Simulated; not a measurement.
# Electron–phonon scattering in B2Ru (Pmmn)

The plan: relax B2Ru (Pmmn), check its phonons, and, if the lattice is stable, compute its Eliashberg function and ρ(T).

Method: DFT PBEsol, scalar-relativistic, plane waves, PAW; PAW set soft_1.

**What experiment says.**

For RuB2 (arc-melted polycrystal), “Possible multigap Type-I superconductivity in the layered Boride RuB2” (2017, arxiv:1709.06954) gives, by low-temperature heat capacity: Sommerfeld coefficient γ (normal-state electronic specific heat coefficient, 250 Oe data) 1.65 ± 0.02 mJ/(mol K²).

### 1. The structure

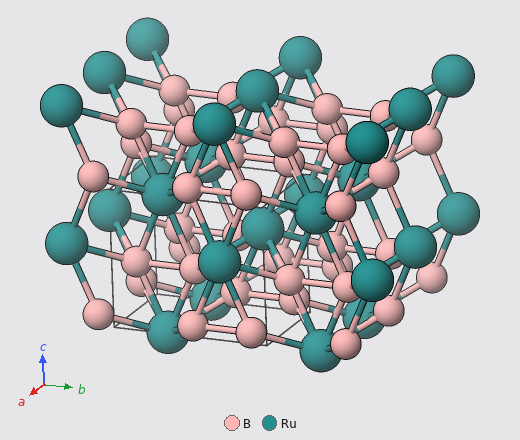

The starting structure, seen slightly off an axis (boron pink, ruthenium teal). 2×2×2 cells are drawn. Some periodic images of atoms are drawn too.

### 2. Quick single point

One cheap point first: pressure, gap and cost.

input.yaml reads:

```yaml
crystal:
  lattice:
    - [2.865, 0.0, 0.0]
    - [0.0, 4.645, 0.0]
    - [0.0, 0.0, 4.045]
  atoms:
    - { symbol: B, position: [0.0, 0.809, 0.361] }
    - { symbol: B, position: [0.0, 0.191, 0.361] }
    - { symbol: B, position: [0.5, 0.309, 0.639] }
    - { symbol: B, position: [0.5, 0.691, 0.639] }
    - { symbol: Ru, position: [0.0, 0.0, 0.8492] }
    - { symbol: Ru, position: [0.5, 0.5, 0.1508] }
kpoints:
  mp_grid: { grid: [6, 4, 4] }
hamiltonian:
  xc: pbesol
  pseudopotentials: { kind: paw, paw: { folder: soft_1 }, xc_functional: pbe }
scf:
  occupations: { method: gaussian, width: 0.1 }
output:
  forces: true
  stress: true
  eigenvalues: true
```

Run with:

```bash
> dft run input.yaml --threads 16 --pin off --max-ram 92160MiB --backend cuda --events-out ev --progress --plain --runs-dir out --max-vram 78GiB
```

Numbers of over 12 decimals in the logs are rounded to 6 here.

The program printed:

```text
[the first part of the log is left out]
  E_band       = -199.226487
  E_kinetic    = 1119.346414
  E_local      = -3420.496959  (includes V_loc(G=0)·N_el)
  E_nonlocal   = 859.159749
  E_hartree    = 1206.501041
  E_xc         = -470.587548
  E_vxc        = -585.716515  (∫ρ·V_xc dr)
  E_paw        = -7180.459507  (= ΣΔE_a)
  E_vpaw       = -584.515875  (= ΣTr[D̂ρ^β])
  E_aug_tail   = 0.001166  (compensation charges beyond the density's cutoff)
  E_ewald      = -4359.682833
  E_core_change = 0.565437  (= ΣΔE_core)
  E_smearing   = -0.007141  (= −TS)
  E_closure    = 0.000000  (closes the sum)
  Σ components = -12245.660181   (vs F -12245.660181, Δ=0.00e0)
--- Forces (eV/Å), atoms counted from 1 ---
  atom   1  B     -0.00000000    -0.51706043     0.12173771
  atom   2  B      0.00000000     0.51706043     0.12173771
  atom   3  B      0.00000000    -0.51706043    -0.12173771
  atom   4  B      0.00000000     0.51706043    -0.12173771
  atom   5  Ru     0.00000000     0.00000000    -0.35391447
  atom   6  Ru     0.00000000     0.00000000     0.35391447
  max |Σ_I F_I| component: 5.42e-20 eV/Å
--- Stress (GPa, compression-positive) ---
       -7.322841       0.000000       0.000000
        0.000000      -1.980783       0.000000
        0.000000       0.000000      -4.742153
  P = ⅓ Tr σ = -4.6819 GPa (-46.819 kbar)
--- Band table (eV; the first three rows and the last of 36) ---
  k-point 0: bands = ["-56.0229", "-55.9914", "-26.3241", "-26.2851", "-26.0961", "-25.8592", "-25.8158", "-25.7503", "3.4854", "7.4778", "8.6156", "10.7633", "11.1139", "12.2668", "13.0017", "13.4468", "13.5926", "14.3346", "14.4158", "15.2402", "15.6965", "16.3549", "17.4473", "19.2141", "21.2924", "21.7905", "21.8426", "22.4810"]
  k-point 1: bands = ["-56.0225", "-55.9916", "-26.3233", "-26.2938", "-26.0928", "-25.8628", "-25.8143", "-25.7514", "3.9766", "7.9024", "8.2443", "9.9535", "11.2654", "12.8020", "13.0157", "13.3897", "13.6519", "13.8379", "13.9027", "15.3730", "15.7046", "15.8918", "18.1038", "18.6905", "20.3239", "21.7486", "22.0623", "22.3877"]
  k-point 2: bands = ["-56.0222", "-55.9918", "-26.3199", "-26.3051", "-26.0894", "-25.8666", "-25.8126", "-25.7525", "4.6913", "7.6969", "7.9634", "10.1495", "11.1655", "11.9248", "13.0363", "13.2191", "13.3920", "14.5009", "14.9378", "15.1442", "15.5572", "15.5858", "16.7287", "18.2741", "20.3528", "21.6732", "22.0491", "22.6354"]
  k-point 35: bands = ["-55.9801", "-55.9801", "-26.2796", "-26.2796", "-26.1272", "-26.1272", "-25.9090", "-25.9090", "8.1816", "8.1816", "8.5939", "8.5939", "10.7226", "10.7226", "13.3260", "13.3260", "13.9356", "13.9356", "14.3022", "14.3022", "15.0708", "15.0708", "18.4120", "18.4120", "18.5284", "18.5284", "23.2530", "23.2530"]
```

Wall time 1.3 s (1 × NVIDIA GB200 with 16 threads of Arm Neoverse V2, shared host); peak memory 1.1 GiB; 2.4 s of CPU time.

Numbers from this step:

```
pressure          : -4.682 GPa
volume per atom   : 8.972 Å³/atom
metallic on mesh  : yes
gap on the k-mesh : 0 eV
```

The start is at -4.7 GPa on this mesh and has no gap.

### 3. Relaxing cell and atoms

Lattice constant and positions set the bands and the force constants, so the cell is relaxed first.

input.yaml: that of step 2 with these lines changed.

```diff
@@ -13,3 +13,3 @@
 kpoints:
-  mp_grid: { grid: [6, 4, 4] }
+  mp_grid: { grid: [8, 6, 6] }
 hamiltonian:
@@ -23 +23,6 @@
   eigenvalues: true
+relax:
+  adjacent_minimum: "off"
+  f_tol: 0.005
+  max_steps: 80
+  cell: { stress_tol: 0.05 }
```

The program printed:

```text
[...]
Crystal: 6 atoms, lattice volume = 53.831 Å³
Basis set: ecut = 420 eV, 1051 PW (Γ), exchange–correlation on 40×64×60 points (8 copies of the dense FFT grid, shifted against one another)
Bands: 28, of which v1, the nominal top of the filled ones, is band 22 counted from 1 (21 counted from 0)
Symmetry: 8 space group operations
[...]
k-points: 80 of 288
[...]
SCF iter   1: F=—  HF=-12252.520829 eV  |F-HF|=—  |Δ(HF+E_count)|=         —  Δρ=2.00e-1  dr2=3.58e1  ethr=3.10e-3  ⟨swp⟩=5.2  Hψ=8988  notcnv=0
[...]
SCF iter   2: F=—  HF=-12247.197360 eV  |F-HF|=—  |Δ(HF+E_count)|=    5.32e0  Δρ=9.40e-2  dr2=8.34e0  ethr=3.10e-3  ⟨swp⟩=2.9  Hψ=5222  notcnv=0
[...]
SCF iter   8: F=-12245.656438 eV  HF=-12245.656438 eV  |F-HF|=3.50e-9  |Δ(HF+E_count)|=   6.79e-9  Δρ=5.74e-6  dr2=1.68e-8  ethr=2.27e-10  ⟨swp⟩=5.2  Hψ=11455  notcnv=0
SCF 1 converged in 8 iterations: F = -12245.656438 eV  dr2 = 1.68e-8
[...]
relax step   1: F+E_penalty+E_count = -12245.65643808 eV  Δ(F+E_penalty+E_count) = +0.000e0 eV  max|allowed force component| = 5.088e-1 eV/Å  Δτ_max = 0.0000 Å  P = -4.653 GPa  Ω = 53.831 Å³  (8 SCF iters, dr2 threshold 1.00e-7 eV, accepted)
[...]
Crystal: 6 atoms, lattice volume = 53.058 Å³
Basis set: ecut = 420 eV, 1047 PW (Γ), exchange–correlation on 40×64×60 points (8 copies of the dense FFT grid, shifted against one another)
[...]
iter 1 solved again at ethr=3.78e-5 eV; its pass at ethr=3.10e-3 eV (dr2=1.66e-2 eV) is discarded
[...]
SCF iter   2: F=—  HF=-12245.686219 eV  |F-HF|=—  |Δ(HF+E_count)|=   2.21e-3  Δρ=2.41e-3  dr2=5.13e-3  ethr=3.67e-5  ⟨swp⟩=1.0  Hψ=2240  notcnv=0
[...]
SCF iter   6: F=-12245.685115 eV  HF=-12245.685115 eV  |F-HF|=2.65e-9  |Δ(HF+E_count)|=   1.24e-8  Δρ=2.70e-6  dr2=4.59e-9  ethr=2.81e-10  ⟨swp⟩=2.3  Hψ=8398  notcnv=0
SCF 2 converged in 6 iterations: F = -12245.685115 eV  dr2 = 4.59e-9
relax step   2: F+E_penalty+E_count = -12245.68511457 eV  Δ(F+E_penalty+E_count) = -2.868e-2 eV  max|allowed force component| = 3.157e-1 eV/Å  Δτ_max = 0.0086 Å  P = -0.204 GPa  Ω = 53.058 Å³  energy of the carried Pulay correction = +1.228e-3 eV  (6 SCF iters, dr2 threshold 6.00e-7 eV, accepted)
[...]
relax step   3: F+E_penalty+E_count = -12245.69615333 eV  Δ(F+E_penalty+E_count) = -1.104e-2 eV  max|allowed force component| = 8.166e-2 eV/Å  Δτ_max = 0.0132 Å  P = +0.542 GPa  Ω = 52.964 Å³  energy of the carried Pulay correction = +1.378e-3 eV  (6 SCF iters, dr2 threshold 6.00e-7 eV, accepted)
[...]
relax step   4: F+E_penalty+E_count = -12245.69748403 eV  Δ(F+E_penalty+E_count) = -1.331e-3 eV  max|allowed force component| = 3.215e-2 eV/Å  Δτ_max = 0.0074 Å  P = +0.026 GPa  Ω = 53.033 Å³  energy of the carried Pulay correction = +1.269e-3 eV  (6 SCF iters, dr2 threshold 6.00e-7 eV, accepted)
[...]
relax step   5: F+E_penalty+E_count = -12245.69747357 eV  Δ(F+E_penalty+E_count) = +1.046e-5 eV  max|allowed force component| = 7.778e-3 eV/Å  Δτ_max = 0.0015 Å  P = -0.069 GPa  Ω = 53.067 Å³  energy of the carried Pulay correction = +1.214e-3 eV  (6 SCF iters, dr2 threshold 7.02e-8 eV, accepted)
[...]
relax step   6: F+E_penalty+E_count = -12245.69751802 eV  Δ(F+E_penalty+E_count) = -4.445e-5 eV  max|allowed force component| = 1.434e-4 eV/Å  Δτ_max = 0.0003 Å  P = +0.000 GPa  Ω = 53.050 Å³  energy of the carried Pulay correction = +1.242e-3 eV  (6 SCF iters, dr2 threshold 5.48e-8 eV, accepted)
[...]
SCF iter   8: F=-12245.696285 eV  HF=-12245.696285 eV  |F-HF|=0.00e0  |Δ(HF+E_count)|=    0.00e0  Δρ=4.94e-10  dr2=1.72e-16  ethr=1.00e-12  ⟨swp⟩=1.4  Hψ=5141  notcnv=0
SCF 7 converged in 8 iterations: F = -12245.696285 eV  dr2 = 1.72e-16
relax step   7: F+E_penalty+E_count = -12245.69628527 eV  Δ(F+E_penalty+E_count) = +1.233e-3 eV  max|allowed force component| = 4.524e-4 eV/Å  Δτ_max = 0.0000 Å  P = -0.012 GPa  Ω = 53.050 Å³  stress off target by 2.02e-2 GPa  SCF on the basis re-selected at this cell (its energy is not comparable with the rows above)  (8 SCF iters)
basis re-selected at this cell: Δ(F+E_penalty+E_count) = +1.233e-3 eV, ΔP = -0.012 GPa vs the last step (what re-selecting the basis moved, of the pressure what is left beyond the Pulay correction that the steps carried, after the strain that the cell walked since its last selection, with what the two solves' SCF thresholds leave and, on support functions, any second-order correction that the steps lacked; it is no measure of the basis error at this ecutwfc). The dense FFT grid was sized anew with the basis: this SCF ran on 20×32×27 points, the steps before it on 20×32×30, so part of this shift can come from that change (see relax.cell in the input reference). [rest of the remark cut]
SCF converged after 8 iterations
Free energy (F): -12245.696285 eV
[...]
Internal energy: -12245.689607 eV  (E = F + TS)
E sigma→0 (E₀):  -12245.692946 eV
Entropy (-TS):   -0.006678 eV (-1.113 meV/atom)
Fermi energy:    17.853317 eV
[...]
--- Forces (eV/Å), atoms counted from 1 ---
  atom   1  B      0.00000000     0.00003718     0.00007448
  atom   2  B      0.00000000    -0.00003718     0.00007448
  atom   3  B      0.00000000     0.00003718    -0.00007448
  atom   4  B      0.00000000    -0.00003718    -0.00007448
  atom   5  Ru     0.00000000     0.00000000     0.00045244
  atom   6  Ru     0.00000000     0.00000000    -0.00045244
  max |Σ_I F_I| component: 1.08e-19 eV/Å
--- Stress (GPa, compression-positive) ---
       -0.006796       0.000000       0.000000
        0.000000      -0.010167       0.000000
        0.000000       0.000000      -0.020166
  P = ⅓ Tr σ = -0.0124 GPa (-0.124 kbar)
--- Band table (eV; the first three rows and the last of 80) ---
  k-point 0: bands = [... 18 lower, 14.7351, 15.6292, 15.9635, 16.5975, 17.7989, 19.6429, 21.8974, 21.9755, ... 2 higher]
  k-point 1: bands = [... 18 lower, 14.4931, 15.7714, 16.0096, 16.3597, 18.3909, 19.2342, 21.5250, 21.9454, ... 2 higher]
  k-point 2: bands = [... 18 lower, 14.2787, 15.7713, 15.7972, 15.9358, 18.0049, 19.7011, 19.7412, 21.8957, ... 2 higher]
  k-point 79: bands = [... 18 lower, 14.6278, 14.6278, 15.2272, 15.2272, 18.7155, 18.7155, 18.8698, 18.8698, ... 2 higher]
--- Relaxed structure (6 steps of the walk, 6 accepted, 1 SCFs on fresh bases) ---
  F+E_penalty+E_count = -12245.69628527 eV   max|allowed force component| = 4.524e-4 eV/Å   (the final SCF, on the basis selected at the relaxed cell)
  cell:  # Å, volume = 53.0497 Å³
    - [2.855246, 0.0, 0.0]
    - [0.0, 4.618891, 0.0]
    - [0.0, 0.0, 4.022553]
  atoms:
    - { symbol: B, position: [0.0, 0.803156, 0.362763] }
    - { symbol: B, position: [0.0, 0.196844, 0.362763] }
    - { symbol: B, position: [0.5, 0.303156, 0.637237] }
    - { symbol: B, position: [0.5, 0.696844, 0.637237] }
    - { symbol: Ru, position: [0.0, 0.0, 0.849108] }
    - { symbol: Ru, position: [0.5, 0.5, 0.150892] }
```

Elapsed: 8.7 s, on 1 × NVIDIA GB200 with 16 threads; peak memory 1.1 GiB; 25 s of CPU time.

The steps of the relaxation:

| step | energy less that of the first step (eV) | largest force component (eV/Å) | pressure (GPa) | volume (Å³) |
| --- | --- | --- | --- | --- |
| 1 | 0.0000 | 0.5088 | -4.65 | 53.83 |
| 2 | -0.0287 | 0.3157 | -0.20 | 53.06 |
| 3 | -0.0397 | 0.0817 | 0.54 | 52.96 |
| 4 | -0.0410 | 0.0321 | 0.03 | 53.03 |
| 5 | -0.0410 | 0.0078 | -0.07 | 53.07 |
| 6 | -0.0411 | 0.0001 | 0.00 | 53.05 |
| 7* | -0.0398 | 0.0005 | -0.01 | 53.05 |

Relaxation steps marked * repeat the geometry before them on a plane-wave basis chosen anew for their cell, so energy and pressure can jump there.

The run keeps the 8 symmetry operations that it works with, so distortions that break them were not tested.

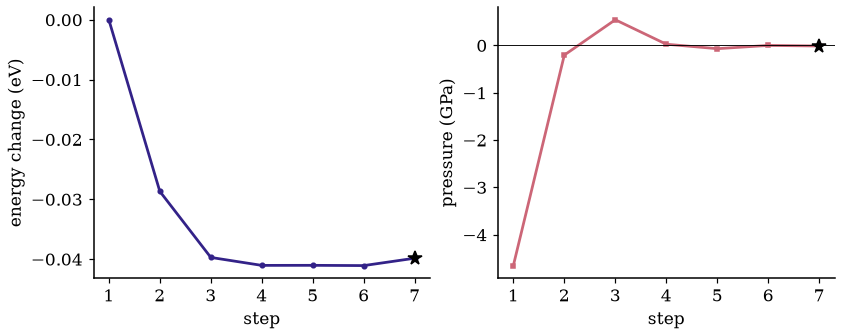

Energy and pressure along the relaxation. Stars mark steps on a basis chosen anew.

| conventional cell, symmetrised | before | after | change |
| --- | --- | --- | --- |
| a (Å) | 2.865 | 2.855 | -0.3 % |
| b (Å) | 4.645 | 4.619 | -0.6 % |
| c (Å) | 4.045 | 4.023 | -0.6 % |
| volume (Å³/atom) | 8.97 | 8.84 | -1.5 % |

The atoms that moved most (Å, as changes of fractional coordinates times the final cell):

| atom | dx | dy | dz | length |
| --- | --- | --- | --- | --- |
| B1 | 0.000 | -0.027 | 0.007 | 0.028 |
| B2 | 0.000 | 0.027 | 0.007 | 0.028 |
| B3 | 0.000 | -0.027 | -0.007 | 0.028 |
| B4 | 0.000 | 0.027 | -0.007 | 0.028 |

Final coordinates:

```cif
data_structure
_symmetry_space_group_name_H-M 'P 1'
_symmetry_Int_Tables_number 1
_cell_length_a 2.8552
_cell_length_b 4.6189
_cell_length_c 4.0226
_cell_angle_alpha 90.000
_cell_angle_beta 90.000
_cell_angle_gamma 90.000
_cell_volume 53.05
loop_
_atom_site_label
_atom_site_type_symbol
_atom_site_fract_x
_atom_site_fract_y
_atom_site_fract_z
_atom_site_occupancy
B1 B 0.00000 0.80316 0.36276 1
B2 B 0.00000 0.19684 0.36276 1
B3 B 0.50000 0.30316 0.63724 1
B4 B 0.50000 0.69684 0.63724 1
Ru5 Ru 0.00000 0.00000 0.84911 1
Ru6 Ru 0.50000 0.50000 0.15089 1
```

Numbers from this step:

```
pressure        : -0.01238 GPa
volume per atom : 8.842 Å³/atom
```

The largest force is now 4.5e-4 eV/Å and the largest stress component 0.020 GPa.

### 4. Relaxing tightly for phonons

Phonons are second derivatives about the minimum, so the remaining forces must be small: the thresholds are tightened.

input.yaml reads:

```yaml
crystal:
  lattice:
    - [2.8552459026, 0.0, 0.0]
    - [0.0, 4.6188912933, 0.0]
    - [0.0, 0.0, 4.0225534629]
  atoms:
    - { symbol: B, position: [0.0, 0.8031557777, 0.3627634379] }
    - { symbol: B, position: [0.0, 0.1968442223, 0.3627634379] }
    - { symbol: B, position: [0.5, 0.3031557777, 0.6372365621] }
    - { symbol: B, position: [0.5, 0.6968442223, 0.6372365621] }
    - { symbol: Ru, position: [0.0, 0.0, 0.8491075583] }
    - { symbol: Ru, position: [0.5, 0.5, 0.1508924417] }
kpoints:
  mp_grid: { grid: [10, 6, 8] }
hamiltonian:
  xc: pbesol
  pseudopotentials: { kind: paw, paw: { folder: soft_1 }, xc_functional: pbe }
scf:
  occupations: { method: methfessel_paxton, width: 0.2 }
output:
  forces: true
  stress: true
  eigenvalues: true
relax:
  adjacent_minimum: "off"
  f_tol: 0.001
  max_steps: 60
  cell: { stress_tol: 0.01 }
```

The program printed:

```text
[the first part of the log is left out]
  E_closure    = 0.000000  (closes the sum)
  Σ components = -12245.686709   (vs F -12245.686709, Δ=0.00e0)
--- Forces (eV/Å), atoms counted from 1 ---
  atom   1  B      0.00000000    -0.00006982     0.00005122
  atom   2  B      0.00000000     0.00006982     0.00005122
  atom   3  B     -0.00000000    -0.00006982    -0.00005122
  atom   4  B      0.00000000     0.00006982    -0.00005122
  atom   5  Ru     0.00000000    -0.00000000     0.00003281
[...]
--- Relaxed structure (6 steps of the walk, 6 accepted, 2 SCFs on fresh bases) ---
[...]
cell:  # Å, volume = 53.0527 Å³
    - [2.850584, 0, 0]
    - [0, 4.624695, 4.334354029465769e-19]
    - [0, 3.774752360150356e-19, 4.024299]
  atoms:
    - { symbol: B, position: [0, 0.804008, 0.362465] }
    - { symbol: B, position: [0, 0.195992, 0.362465] }
    - { symbol: B, position: [0.5, 0.304008, 0.637535] }
    - { symbol: B, position: [0.5, 0.695992, 0.637535] }
    - { symbol: Ru, position: [0, 0, 0.848499] }
    - { symbol: Ru, position: [0.5, 0.5, 0.151501] }
[key lines of the parts left out:]
P = ⅓ Tr σ = -0.0007 GPa (-0.007 kbar)
```

Run time: 11 s. Hardware: 1 × NVIDIA GB200 with 16 threads; peak memory 1.1 GiB.

Step by step:

| step | energy less that of the first step (eV) | largest force component (eV/Å) | pressure (GPa) | volume (Å³) |
| --- | --- | --- | --- | --- |
| 1 | 0.0000 | 0.0444 | 0.01 | 53.05 |
| 2 | -0.0004 | 0.0363 | -0.02 | 53.06 |
| 3 | -0.0006 | 0.0124 | 0.04 | 53.05 |
| 4 | -0.0006 | 0.0013 | 0.00 | 53.05 |
| 5 | -0.0006 | 0.0003 | 0.00 | 53.05 |
| 6 | -0.0006 | 0.0003 | 0.00 | 53.05 |
| 7 | -0.0006 | 0.0001 | 0.00 | 53.05 |
| 8 | -0.0006 | 0.0001 | 0.00 | 53.05 |

The log counts 2 steps on a newly chosen plane-wave basis, not all of them marked here; energy and pressure can jump at such steps.

| conventional cell, symmetrised | before | after | change |
| --- | --- | --- | --- |
| a (Å) | 2.855 | 2.851 | -0.2 % |
| b (Å) | 4.619 | 4.625 | +0.1 % |
| c (Å) | 4.023 | 4.024 | +0.0 % |
| volume (Å³/atom) | 8.84 | 8.84 | +0.0 % |

Final coordinates:

```cif
data_structure
_symmetry_space_group_name_H-M 'P 1'
_symmetry_Int_Tables_number 1
_cell_length_a 2.8506
_cell_length_b 4.6247
_cell_length_c 4.0243
_cell_angle_alpha 90.000
_cell_angle_beta 90.000
_cell_angle_gamma 90.000
_cell_volume 53.05
loop_
_atom_site_label
_atom_site_type_symbol
_atom_site_fract_x
_atom_site_fract_y
_atom_site_fract_z
_atom_site_occupancy
B1 B 0.00000 0.80401 0.36247 1
B2 B 0.00000 0.19599 0.36247 1
B3 B 0.50000 0.30401 0.63753 1
B4 B 0.50000 0.69599 0.63753 1
Ru5 Ru 0.00000 0.00000 0.84850 1
Ru6 Ru 0.50000 0.50000 0.15150 1
```

This step gave:

```
pressure : -7.05e-4 GPa
```

The largest force is now 7.0e-5 eV/Å and the largest stress component 0.0026 GPa, small enough for phonons.

[end of part 1 of 3]

[Logs are printed without paths, hosts, clocks, repeated set-up lines and the standing remarks that a program may print on its own settings, such as how far it seeks lower states.]

[Hosts, paths, dates, database ids (printed as entryN), source tags and the programs' standing remarks are cut or masked in the printed files.]
